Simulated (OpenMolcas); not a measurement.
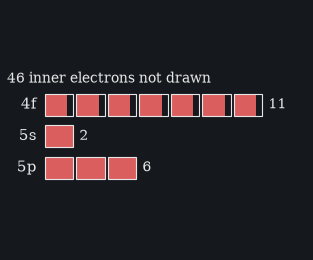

**Figure 1.** The outer shells of the leading configuration of the lowest level: a box for each of the 2l + 1 orbitals, shaded by the share of the shell that is filled, with the electron count at the right.

Multiconfigurational calculation for Er³⁺ (part 1 of 2)

System: Er³⁺, among 8 point charges of −2 e at 2.95 Å, hexagonal bipyramid (D6h), axial distortion 1.11, whose field is part of the energies.
Method: state-averaged CASSCF, active space 11 electrons in the shell 4f, basis ANO-RCC-VDZP, DKH2 scalar Hamiltonian, spin-orbit coupling by RASSI with atomic mean-field integrals (OpenMolcas).

### The input
```
&GATEWAY
Coord
1

Er 0.0 0.0 0.0
Basis=ANO-RCC-VDZP
Group=XYZ
NoMove
AngMom=0.0 0.0 0.0
AMFI
XField
4 Angstrom 0
2.950000 0.000000 0.000000 -2.000000
1.475000 2.554775 0.000000 -2.000000
1.475000 -2.554775 0.000000 -2.000000
0.000000 0.000000 3.274500 -2.000000
&SEWARD
&RASSCF
FileOrb=start.orb
Symmetry=2
Spin=4
nActEl=11 0 0
Inactive=15 12
Ras2=0 7
CIRoot=35 35 1
SDav=35
CIMx=300
Iter=120 100
PrWF=0.3
OrbListing=Nothing
MaxOrb=0
>>> COPY $Project.JobIph JOB001
&RASSCF
FileOrb=start.orb
Symmetry=2
Spin=2
nActEl=11 0 0
Inactive=15 12
Ras2=0 7
CIRoot=112 112 1
SDav=112
CIMx=300
Iter=120 100
PrWF=0.3
OrbListing=Nothing
MaxOrb=0
CIOnly
>>> COPY $Project.JobIph JOB002
&RASSI
NrOfJobIphs=2 30 64
1 2 3 4 5 6 7 8 9 10 11 12 13 14 15 16 17 18 19 20 21 22 23 24 25 26 27
28 29 30
1 2 3 4 5 6 7 8 9 10 11 12 13 14 15 16 17 18 19 20 21 22 23 24 25 26 27
28 29 30 31 32 33 34 35 36 37 38 39 40 41 42 43 44 45 46 47 48 49 50 51
52 53 54 55 56 57 58 59 60 61 62 63 64
IphNames
JOB001
JOB002
EJob
SpinOrbit
DIPRint=1.0
SOCoupling=1000.0
Subsets=2
Property=9
'ANGMOM' 1 'ANGMOM' 2 'ANGMOM' 3 'MLTPL  1' 1 'MLTPL  1' 2 'MLTPL  1' 3
'AMFI' 1 'AMFI' 2 'AMFI' 3
SOProperty=3
'ANGMOM' 1 'ANGMOM' 2 'ANGMOM' 3
```

The file start.orb holds starting orbitals from an earlier step. A driver script formed the levels outside the program, from RASSI's spin-orbit matrix and the active-space energies, averaged over the components of each term or state.

Launched with:
```bash
OMP_NUM_THREADS=1 MOLCAS_MEM=2252 MOLCAS_PROJECT=a pymolcas a.inp > a.log  # once for each step of the input, in one work folder
```

### Output (extracts)
```
--- SEWARD ---
Basis set label: ER.ANO-RCC...7S6P4D2F1G.

      Electronic valence basis set:
      ------------------
      Associated Effective Charge  68.000000 au
      Associated Actual Charge     68.000000 au
      Nuclear Model: Point charge

      Shell  nPrim  nBasis  Cartesian Spherical Contaminant
         s      25       7        X
         p      22       6        X
         d      15       4                 X
         f      11       2                 X
         g       4       1                 X
                  Relativistic Douglas-Kroll-Hess integrals:
                    - DKH order of Hamiltonian: 2
                    - DKH order of Properties : 0
                  Atomic mean-field integrals
--- RASSCF ---
Wave function specifications:
      -----------------------------

      Number of closed shell electrons          54
      Number of electrons in active shells      11
      Max number of holes in RAS1 space          0
      Max nr of electrons in RAS3 space          0
      Number of inactive orbitals               27
      Number of active orbitals                  7
      Number of secondary orbitals              34
      Spin quantum number                      1.5
      State symmetry                             2
Orbital specifications:
      -----------------------

      Symmetry species                           1   2
                                                ag  au
      Frozen orbitals                            0   0
      Inactive orbitals                         15  12
      Active orbitals                            0   7
      RAS1 orbitals                              0   0
      RAS2 orbitals                              0   7
      RAS3 orbitals                              0   0
      Secondary orbitals                        21  13
      Deleted orbitals                           0   0
      Number of basis functions                 36  32
      Number of CSFs                            35
      Number of root(s) required                35
      Iter CI   SX   CI       RASSCF       Energy    max ROT     max BLB   max BLB  Level Ln srch  Step   QN
          iter iter root      energy       change     param      element    value   shift minimum  type update
 Nr of preliminary CI iterations:   1
      Total energies have been shifted. Add               -13000.00 au
        1   1    8    0   -81.10891130    0.00E+00  -6.70E-02   19  32 2  3.76E-01*  0.00   0.00    SX    NO
        2   1    9    0   -81.14247082   -3.36E-02*  7.30E-02   16  29 2 -3.65E-01*  0.00   0.00    SX    NO
        3   1    8    0   -81.12171626    2.08E-02*  7.36E-02   19  32 2  4.09E-01*  0.00   0.00    SX    NO
        4   1    9    0   -81.12800746   -6.29E-03*  7.58E-02   16  29 2 -3.82E-01*  0.00   0.00    SX    NO
        5   1    8    0   -81.10699236    2.10E-02*  4.11E-02   16  29 2  4.32E-01*  0.00   0.49    SX   YES
        6   1    7    0   -81.26157883   -1.55E-01*  2.41E-03   16  29 2 -2.27E-02*  0.00   0.94    QN   YES
        7   1    6    0   -81.26211037   -5.32E-04*  5.30E-04   17  30 2  5.25E-03*  0.00   0.85    QN   YES
        8   1    5    0   -81.26213166   -2.13E-05*  3.36E-05   12  25 2  1.66E-04*  0.00   1.03    QN   YES
        9   1    4    0   -81.26213172   -6.12E-08* -4.18E-06   12  25 2  2.32E-05   0.00   1.10    QN   YES
       10   1    3    0   -81.26213173   -7.06E-10  -1.34E-06   15  17 1  8.16E-07   0.00   1.00    QN   YES
      Convergence after 10 iterations
       11   1    3    0   -81.26213173   -1.46E-11  -1.34E-06   10  17 2 -1.42E-07   0.00   1.00    QN   YES
      Natural orbitals and occupation numbers for root  1
      sym 2:   1.510843   1.499939   1.489324   1.999672   1.500141   1.499939   1.500141
      Natural orbitals and occupation numbers for root  2
      sym 2:   1.501182   1.500000   1.500000   2.000000   1.500000   1.500000   1.498818
      Natural orbitals and occupation numbers for root  3
      sym 2:   1.477195   1.477035   2.000000   1.000482   1.999518   1.522805   1.522965
::    RASSCF root number  1 Total energy: -13081.34607553
::    RASSCF root number  2 Total energy: -13081.34607457
::    RASSCF root number  3 Total energy: -13081.34568151
::    RASSCF root number  4 Total energy: -13081.34568151
::    RASSCF root number  5 Total energy: -13081.34519395
::    RASSCF root number  6 Total energy: -13081.34519395
::    RASSCF root number  7 Total energy: -13081.34476594
::    RASSCF root number  8 Total energy: -13081.34458269
::    RASSCF root number  9 Total energy: -13081.34422350
::    RASSCF root number 10 Total energy: -13081.34422350
::    RASSCF root number 11 Total energy: -13081.34393011
::    RASSCF root number 12 Total energy: -13081.34393011
::    RASSCF root number 13 Total energy: -13081.34382644
::    RASSCF root number 14 Total energy: -13081.26318921
::    RASSCF root number 15 Total energy: -13081.26316390
::    RASSCF root number 16 Total energy: -13081.26316390
::    RASSCF root number 17 Total energy: -13081.26268546
::    RASSCF root number 18 Total energy: -13081.26268546
::    RASSCF root number 19 Total energy: -13081.26221092
::    RASSCF root number 20 Total energy: -13081.26074783
::    RASSCF root number 21 Total energy: -13081.26063564
::    RASSCF root number 22 Total energy: -13081.21524185
::    RASSCF root number 23 Total energy: -13081.21509052
::    RASSCF root number 24 Total energy: -13081.21509052
::    RASSCF root number 25 Total energy: -13081.21499184
::    RASSCF root number 26 Total energy: -13081.21499184
::    RASSCF root number 27 Total energy: -13081.21443706
::    RASSCF root number 28 Total energy: -13081.21443706
::    RASSCF root number 29 Total energy: -13081.21421426
::    RASSCF root number 30 Total energy: -13081.21411792
--- RASSCF ---
Wave function specifications:
      -----------------------------

      Number of closed shell electrons          54
      Number of electrons in active shells      11
      Max number of holes in RAS1 space          0
      Max nr of electrons in RAS3 space          0
      Number of inactive orbitals               27
      Number of active orbitals                  7
      Number of secondary orbitals              34
      Spin quantum number                      0.5
      State symmetry                             2
Orbital specifications:
      -----------------------

      Symmetry species                           1   2
                                                ag  au
      Frozen orbitals                            0   0
      Inactive orbitals                         15  12
      Active orbitals                            0   7
      RAS1 orbitals                              0   0
      RAS2 orbitals                              0   7
      RAS3 orbitals                              0   0
      Secondary orbitals                        21  13
      Deleted orbitals                           0   0
      Number of basis functions                 36  32
      Number of CSFs                           112
      Number of root(s) required               112
      Iter CI   SX   CI       RASSCF       Energy    max ROT     max BLB   max BLB  Level Ln srch  Step   QN
          iter iter root      energy       change     param      element    value   shift minimum  type update
 Nr of preliminary CI iterations:   1
        1   1    0    0-13081.13722881    0.00E+00   0.00E+00   16  29 2 -1.16E-02*  0.00   0.00    SX    NO
      Natural orbitals and occupation numbers for root  1
      sym 2:   1.539980   1.554872   1.625169   1.554348   1.625169   1.554872   1.545590
      Natural orbitals and occupation numbers for root  2
      sym 2:   1.542688   1.543161   1.581019   1.623041   1.569792   1.602197   1.538101
      Natural orbitals and occupation numbers for root  3
      sym 2:   1.543074   1.542742   1.602364   1.622826   1.570427   1.580724   1.537843
::    RASSCF root number  1 Total energy: -13081.26396738
::    RASSCF root number  2 Total energy: -13081.26393337
::    RASSCF root number  3 Total energy: -13081.26393337
::    RASSCF root number  4 Total energy: -13081.26382948
::    RASSCF root number  5 Total energy: -13081.26382948
::    RASSCF root number  6 Total energy: -13081.26367258
::    RASSCF root number  7 Total energy: -13081.26364636
::    RASSCF root number  8 Total energy: -13081.26344225
::    RASSCF root number  9 Total energy: -13081.26344225
::    RASSCF root number 10 Total energy: -13081.26318291
::    RASSCF root number 11 Total energy: -13081.26318291
::    RASSCF root number 12 Total energy: -13081.23788324
::    RASSCF root number 13 Total energy: -13081.23765270
::    RASSCF root number 14 Total energy: -13081.23765270
::    RASSCF root number 15 Total energy: -13081.23702577
::    RASSCF root number 16 Total energy: -13081.23702577
::    RASSCF root number 17 Total energy: -13081.23612901
::    RASSCF root number 18 Total energy: -13081.23612065
::    RASSCF root number 19 Total energy: -13081.23508393
::    RASSCF root number 20 Total energy: -13081.23508393
::    RASSCF root number 21 Total energy: -13081.22588705
::    RASSCF root number 22 Total energy: -13081.22588705
::    RASSCF root number 23 Total energy: -13081.22461182
::    RASSCF root number 24 Total energy: -13081.22461151
::    RASSCF root number 25 Total energy: -13081.22328913
::    RASSCF root number 26 Total energy: -13081.22328913
::    RASSCF root number 27 Total energy: -13081.22204848
::    RASSCF root number 28 Total energy: -13081.22204848
::    RASSCF root number 29 Total energy: -13081.22100025
::    RASSCF root number 30 Total energy: -13081.22099522
```

(Continued in part 2.) Outcome of the run: converged.

The OpenMolcas run behind this took 24 s (wall time) on one thread (processor not recorded).
